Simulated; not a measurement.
# LiF (Fm-3m): Si_Li, q = +2, part 2 of 2

How does the lattice of LiF (Fm-3m) respond to Si_Li at charge +2, and which states lie at the filling edge? The model is a cell of 54 host atoms with 1 Li taken out and 1 Si put in.

Plane-wave PAW DFT, PBEsol; relaxation and single points of a defect supercell at fixed charge in a uniform background.

So far: The starting structure; Relaxation, PBEsol.

## 2. Relaxation, PBEsol (continued)

Level of this step: plane-wave PAW DFT, PBEsol; relaxation of all atoms of a defect supercell at fixed charge in a uniform background; PAW set soft_1.

Relaxation path:

| step | energy less that of the first step (eV) | largest force component (eV/Å) |
| --- | --- | --- |
| 1 | 0.0000 | 1.4994 |
| 2 | -1.1940 | 0.9420 |
| 3 | -1.7528 | 0.6130 |
| 4 | -1.7886 | 0.4742 |
| 5 | -1.8335 | 0.8153 |
| 6 | -1.8472 | 0.2032 |
| 7 | -1.8624 | 0.6183 |
| 8 | -1.8859 | 0.1375 |
| 9 | -1.9086 | 0.0832 |
| 10 | -1.9107 | 0.0290 |
| 11 | -1.9109 | 0.0042 |

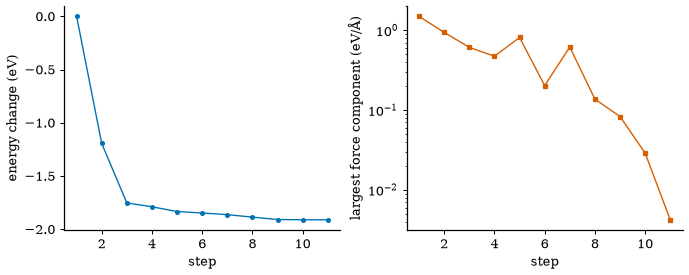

Energy and largest force along the relaxation.

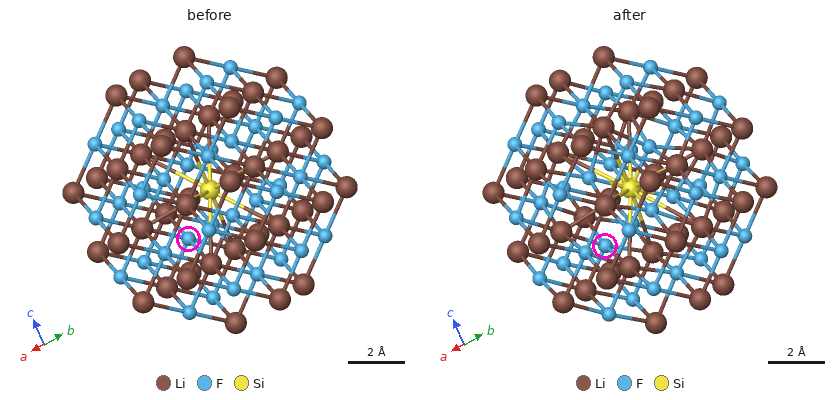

Before and after: the atoms that start within 5 Å of the centre. F44, which moves most, is ringed if it is among them.

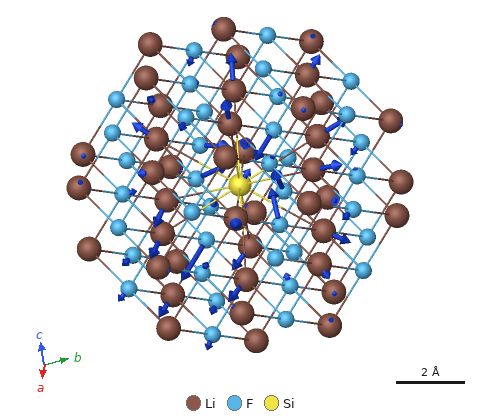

Displacements in the relaxation from the typed sites near the centre, exaggerated, the mean shift taken out; the longest in the cell stands for 0.29 Å.

The atoms that moved most (Å, from the sites as typed, ahead of the random displacement, the mean shift of all atoms taken out):

| atom | dx | dy | dz | length |
| --- | --- | --- | --- | --- |
| F44 | -0.286 | 0.001 | 0.001 | 0.286 |
| F32 | 0.122 | 0.177 | 0.000 | 0.215 |
| F50 | 0.118 | 0.001 | -0.179 | 0.215 |
| F28 | 0.121 | 0.001 | 0.177 | 0.215 |
| F46 | 0.118 | -0.180 | 0.001 | 0.215 |
| F34 | -0.208 | 0.000 | 0.000 | 0.208 |
| Li39 | 0.129 | 0.001 | 0.134 | 0.186 |
| Li53 | 0.129 | 0.134 | 0.001 | 0.186 |

The largest force component ends at 0.0042 eV/Å, within the tolerance of 0.02 eV/Å. The energy fell by 1.91 eV, counted from the randomly displaced start.

Neighbours of Si51 at the end:

| atom | distance (Å) |
| --- | --- |
| F34 | 1.723 |
| F46 | 1.825 |
| F50 | 1.825 |
| F28 | 1.826 |
| F32 | 1.826 |
| F44 | 2.362 |
| Li37 | 2.964 |
| Li33 | 2.965 |
| Li47 | 2.965 |
| Li15 | 2.966 |
| Li35 | 2.967 |
| Li21 | 2.968 |
| Li49 | 2.968 |
| Li45 | 2.968 |
| Li53 | 2.969 |
| Li39 | 2.969 |

## 3. Single point

Defect states can disperse in a cell of this size, so the energy is taken again at a 2×2×2 shifted mesh, on the relaxed structure. This run also reports how far each state near the gap is spread, and the spin density at the nuclei.

The sampling is now a 2×2×2 shifted mesh.

File qp2_M1.point/input.yaml:

```yaml
crystal:
  checkpoint: "../qp2_M1.relax.run"
  host: checkpoint
total_charge: 2
basis:
  ecutwfc: 420
  xc_grid: 2
hamiltonian:
  xc: pbesol
  pseudopotentials: { kind: paw, paw: { folder: soft_1 }, xc_functional: pbe }
kpoints:
  mp_grid: { grid: [2, 2, 2], shift: [0.5, 0.5, 0.5] }
magnetization:
  spin_polarized: true
  initial_magnetization: 1
  spin_locking: { lock_magnetization: hard }
scf:
  occupations: { method: fermi_dirac, width: 0.01 }
  max_iter: 100
output:
  forces: true
  eigenvalues: true
  charged_corrections:
    epsilon: 2.09
    static_epsilon: 9.46
    defect_position: [0.666667, 0.666667, 0.333333]
  eigenstates: { localisation: true }
  populations: true
  efg: {}
checkpoint:
  read: "../qp2_M1.relax.run"
  write: "../qp2_M1.point.run"
  compress: false
  write_wavefunctions: false
  write_every: 100000
```

The run is started by

```bash
$ dft run input.yaml --threads 4 --pin off --max-ram 7536MiB --backend cpu --events-out ev --progress --plain --runs-dir out
```

Numbers of over 12 decimals in the logs are rounded to 6 here.

Log:

```text
[...]
crystal.checkpoint: the structure is that of <dir>, a `relax` run, at its step 11: its result, under pbesol at a charge of 2 e; 54 atoms read, 0 with a starting moment; crystal.structure_sha256 for this input is
[...]
Crystal: 54 atoms, lattice volume = 434.138 Å³
Basis set: ecut = 420 eV, 8441 PW (Γ), exchange–correlation on 120×120×120 points (8 copies of the dense FFT grid, shifted against one another)
Bands: 189, of which v1, the nominal top of the filled ones, is band 135 counted from 1 (134 counted from 0)
Symmetry: 1 space group operations
[...]
k-points: 4 of 8 (time reversal used)
[...]
Starting moments: Σ|m| = 1 μB on 54 of 54 sites; this step starts from the density that it was given
[...]
iter 1 solved again at ethr=7.11e-7 eV; its pass at ethr=3.10e-3 eV (dr2=1.91e-3 eV) is discarded
[...]
SCF iter   6: F=-27601.854836 eV  HF=-27601.854836 eV  |F-HF|=3.14e-9  |Δ(HF+E_count)|=   1.35e-7  Δρ=1.43e-6 (↑1.43e-6 ↓1.34e-6)  dr2=2.33e-8  dr2_m=6.51e-10  M=1.000 μB ∫|m|=1.027 μB  ethr=3.72e-11  ⟨swp⟩=11.0  Hψ=7369  notcnv=0
SCF 1 converged in 6 iterations: F = -27601.854836 eV  dr2 = 2.33e-8
[...]
SCF converged after 6 iterations
Stability checked in part: among states of this total moment the steps that led to this state did not find it unstable. No probe was made; neither looks for a lower state of another moment (fixed_total_moment; see scf.lower_state_search)
Magnetization: 1.0000 μB (135.0000 up, 134.0000 down)
Absolute magnetization: 1.0276 μB (∫|ρ↑−ρ↓|, with the PAW one-centre terms)
[...]
Per-site moments (μB) at R_I (Å): [(0.000713636, 0.798340), (0.00112034, 0.768278), (4.129076631168318e-5, 0.828054), [... 51 left out ...]
Free energy (F): -27601.854836 eV
[...]
Internal energy: -27601.854836 eV  (E = F + TS)
E sigma→0 (E₀):  -27601.854836 eV
Fermi energy:    6.909414 (↑ 8.391978, ↓ 4.399651) eV
[...]
--- Forces (eV/Å), atoms counted from 1 ---
  atom   1  Li     0.00211130    -0.00013378    -0.00874298
  atom   2  F      0.00324428     0.00250754     0.00148412
  [... 10 atoms left out ...]
  atom  13  Li     0.01081107     0.00000737    -0.01151229
  [... 14 atoms left out ...]
  atom  28  F      0.00536820    -0.00260802    -0.05828042
  [... 3 atoms left out ...]
  atom  32  F      0.00398980    -0.05899636    -0.00200725
  [... 1 atom left out ...]
  atom  34  F      0.04551338     0.00323699     0.00048050
  [... 9 atoms left out ...]
  atom  44  F     -0.03912365    -0.00029484     0.00096300
  atom  45  Li     0.00507469     0.00235360     0.00574465
  atom  46  F      0.01290513     0.05684037    -0.00270978
  [... 2 atoms left out ...]
  atom  49  Li     0.00535008     0.00644599     0.00259050
  atom  50  F      0.01052907    -0.00383359     0.05671273
  atom  51  Si    -0.04146399     0.00352725     0.00420672
  [... 3 atoms left out ...]
  max |Σ_I F_I| component: 2.28e-5 eV/Å
--- PAW observables at the nuclei: V_zz in 10²¹ V/m², potentials from the cell's mean, atoms counted from 1 ---
  [... 24 lines on atoms farther from the defect left out ...]
  atom  13  Li V_zz =    +0.100794   η = 0.4105   by run symmetry: allowed
            electrostatic potential = -167.140312 V   contact ρ = 92.982420 e/Å³   contact ρ_s (e/Å³): all electrons +0.007799, valence +0.007675
  [... 28 lines on atoms farther from the defect left out ...]
  atom  28  F  V_zz =    +8.591392   η = 0.0256   by run symmetry: allowed
[...]
atom  32  F  V_zz =    +8.589767   η = 0.0265   by run symmetry: allowed
[...]
atom  34  F  V_zz =   +10.598597   η = 0.0003   by run symmetry: allowed
[...]
atom  44  F  V_zz =    +0.786015   η = 0.0046   by run symmetry: allowed
[...]
atom  45  Li V_zz =    +0.101268   η = 0.4194   by run symmetry: allowed
[...]
atom  46  F  V_zz =    +8.615289   η = 0.0232   by run symmetry: allowed
[...]
atom  49  Li V_zz =    +0.101275   η = 0.4221   by run symmetry: allowed
[...]
atom  50  F  V_zz =    +8.612740   η = 0.0240   by run symmetry: allowed
[...]
atom  51  Si V_zz =    -3.349776   η = 0.0008   by run symmetry: allowed
[...]
--- Charged-cell corrections in eV (Makov–Payne, q = +2.000 e, ε = 2.090 of the electrons, 9.460 with the ions) ---
[...]
E_corr1          = +5.256127  (monopole, q²α_M/2εL)
  F Makov-Payne    = n/a  (the rows are of the electrons' constant alone; dft place-levels tells what screens the charge)
[...]
--- Band table (eV; the first three rows and the last of 8) ---
[...]
[... further k-points left out ...]
--- Löwdin populations: 54 sites ---
  site symbol       q [e]    m [muB]
     0     Li      2.2097     0.0014
     1      F      7.7165     0.0014
  [... 10 atoms left out ...]
    12     Li      2.2172     0.0062
  [... 14 atoms left out ...]
    27      F      7.5142     0.0549
  [... 3 atoms left out ...]
    31      F      7.5142     0.0549
  [... 1 atom left out ...]
    33      F      7.4801     0.0090
  [... 9 atoms left out ...]
    43      F      7.6487     0.0751
    44     Li      2.2173     0.0063
    45      F      7.5138     0.0544
  [... 2 atoms left out ...]
    48     Li      2.2173     0.0063
    49      F      7.5138     0.0545
    50     Si      2.6529     0.5849
  [... 3 atoms left out ...]
  spilling = 0.005928 (of n_electrons = 269.000000)
```

Elapsed: 45 s, on 4 threads of Intel Xeon Platinum 8375C at 2.90GHz (Ice Lake), shared host; peak memory 2 GiB.

Under PBEsol at a 2×2×2 shifted mesh the largest force component on this structure is 0.06 eV/Å.

States next to the filling edge at the first k-point, on the run's own zero (eigenstates.tsv). The participation number counts the atoms that a state is spread over, of 54; bands count from 0.

| spin | band | energy (eV) | occupation | participation | largest share on | share |
| --- | --- | --- | --- | --- | --- | --- |
| down | 128 | 1.219 | 1.00 | 17.3 | F40 | 0.09 |
| down | 129 | 1.262 | 1.00 | 14.0 | F44 | 0.12 |
| down | 130 | 1.268 | 1.00 | 15.8 | F52 | 0.13 |
| down | 131 | 1.286 | 1.00 | 14.3 | F26 | 0.11 |
| down | 132 | 1.316 | 1.00 | 22.1 | F24 | 0.08 |
| down | 133 | 1.352 | 1.00 | 18.3 | F52 | 0.09 |
| down | 134 | 7.443 | 0.00 | 5.3 | Si51 | 0.38 |
| down | 135 | 10.630 | 0.00 | 30.2 | Si51 | 0.10 |
| down | 136 | 11.155 | 0.00 | 25.1 | Si51 | 0.13 |
| down | 137 | 11.295 | 0.00 | 22.8 | Si51 | 0.13 |
| down | 138 | 11.583 | 0.00 | 37.6 | Si51 | 0.09 |
| up | 129 | 1.247 | 1.00 | 14.3 | F40 | 0.12 |
| up | 130 | 1.265 | 1.00 | 15.9 | F52 | 0.12 |
| up | 131 | 1.284 | 1.00 | 14.0 | F26 | 0.09 |
| up | 132 | 1.308 | 1.00 | 22.3 | F24 | 0.08 |
| up | 133 | 1.343 | 1.00 | 18.7 | F52 | 0.09 |
| up | 134 | 6.303 | 1.00 | 4.6 | Si51 | 0.41 |
| up | 135 | 10.408 | 0.00 | 24.5 | Si51 | 0.12 |
| up | 136 | 10.885 | 0.00 | 18.3 | Si51 | 0.17 |
| up | 137 | 11.013 | 0.00 | 16.6 | Si51 | 0.17 |
| up | 138 | 11.505 | 0.00 | 37.2 | Si51 | 0.09 |
| up | 139 | 11.996 | 0.00 | 47.8 | F26 | 0.04 |

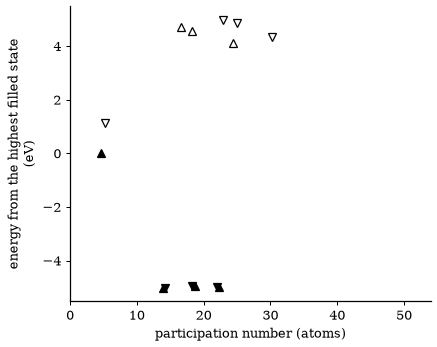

States next to the filling edge at the first k-point: energy against spread. Filled marks are occupied, open marks empty; triangles up and down are the spins.

Under PBEsol at the first k-point of a 2×2×2 shifted mesh, the highest filled state is spin up, spread over 5 of 54 atoms, and the lowest empty one, 1.14 eV above it, is spin down, spread over 5 of 54 atoms.

Löwdin populations of the atoms near the centre, and their excess over far atoms of the same element, which can also hold differences between inequivalent host sites (the log counts sites from 0):

| atom | distance from the centre (Å) | electrons | excess |
| --- | --- | --- | --- |
| Si51 | 0.06 | 2.653 | - |
| F34 | 1.79 | 7.480 | -0.235 |
| F50 | 1.82 | 7.514 | -0.201 |
| F32 | 1.82 | 7.514 | -0.201 |
| F46 | 1.83 | 7.514 | -0.201 |
| F28 | 1.83 | 7.514 | -0.201 |
| F44 | 2.30 | 7.649 | -0.067 |
| Li49 | 2.92 | 2.217 | 0.004 |

The largest moments in the atoms' spheres: Si51 0.17, F44 0.09, F32 0.06, F28 0.06, F50 0.06, F46 0.06 μB.

Contact couplings A = (2/3) μ0 ge μB gN μN ρs / (2S h), for each element's most abundant magnetic isotope:

| atom | isotope | distance from the centre (Å) | contact spin density (e/Å³) | A (MHz) |
| --- | --- | --- | --- | --- |
| Si51 | 29Si | 0.06 | 20.6 | -2709.8 |
| F44 | 19F | 2.30 | 1.74 | 1084.7 |
| F32 | 19F | 1.82 | 1.36 | 847.8 |
| F28 | 19F | 1.83 | 1.36 | 846.8 |
| F50 | 19F | 1.82 | 1.35 | 840.4 |
| F46 | 19F | 1.83 | 1.35 | 839.7 |
| F34 | 19F | 1.79 | 0.325 | 202.9 |
| F26 | 19F | 3.42 | 0.0306 | 19.1 |
| F54 | 19F | 3.42 | 0.0302 | 18.8 |
| F40 | 19F | 3.43 | 0.0301 | 18.8 |

From the caveats of place-levels on the PBEsol run of this state at a 2×2×2 shifted mesh, each cut to its opening words:

- charge +2 (1 μB): it parts from the run at its places by a charge that spreads by about 1.7 Å along one vector (1.2 Å or more is wide), by its potential at epsilon 2.09, taken [...]
- charge +2 (1 μB): its alignment with the host at atomic sites is doubtful: the cell is too small to show whether the defect's potential has decayed: take a larger one

## 4. Outcome

```json
{"charge": "+2", "total moment": "1.00 μB, locked in the input", "energy gained in the first finished relaxation of this state as set up": "1.91 eV, from the randomly displaced start", "largest displacement from the ideal sites": "0.29 Å", "neighbours of Si51": "F 1.72, F 1.82, F 1.82, F 1.83, F 1.83, F 2.36 Å", "correction by place-levels, image charge and alignment (PBEsol)": "1.76 eV", "move of Si51 off its site": "0.07 Å", "highest filled state at the first k-point": "spin up, spread over 5 of 54 atoms", "lowest empty state at the first k-point": "1.14 eV above it, spin down, spread over 5 of 54 atoms", "largest contact hyperfine coupling": "-2710 MHz (29Si, Si51)"}
```

What this shows: At charge +2 the cell relaxes by 1.91 eV from its start (a figure that depends in part on that start) in its first finished relaxation; after the last one (PBEsol) atoms stand up to 0.29 Å from the ideal sites; at the first k-point the highest filled state is spread over 5 of 54 atoms and the lowest empty one lies 1.14 eV above it. place-levels (PBEsol) holds charge +2 at 1 μB, and puts (+2/+1) at 3.90 eV above the valence top, with a gap of 9.06 eV. The energy fell by 1.911 eV from the randomly displaced start; against the sites as typed, F44 ends farthest off, by 0.29 Å, once the mean shift is taken out. Against a neutral run at the same places, place-levels reads the difference in charge as wide (1.69 Å where it is widest against the cell, wide from 1.20 Å); the carrier so read can be that of either run. What this leaves open: the images are only 8.5 Å apart; PBEsol makes the gap too small and tends to spread out bound carriers.

[Logs are printed without paths, hosts, clocks, repeated set-up lines and the standing remarks that a program may print on its own settings, such as how far it seeks lower states.]

[Hosts, paths, dates, database ids (printed as entryN), source tags and the programs' standing remarks are cut or masked in the printed files.]

[A defect's name tells the site on which it was built; relaxed atoms can leave that site.]

[For some hosts the program warned that the k-mesh of the response run may be too coarse for force constants and the static dielectric constant; such warnings are not shown here.]
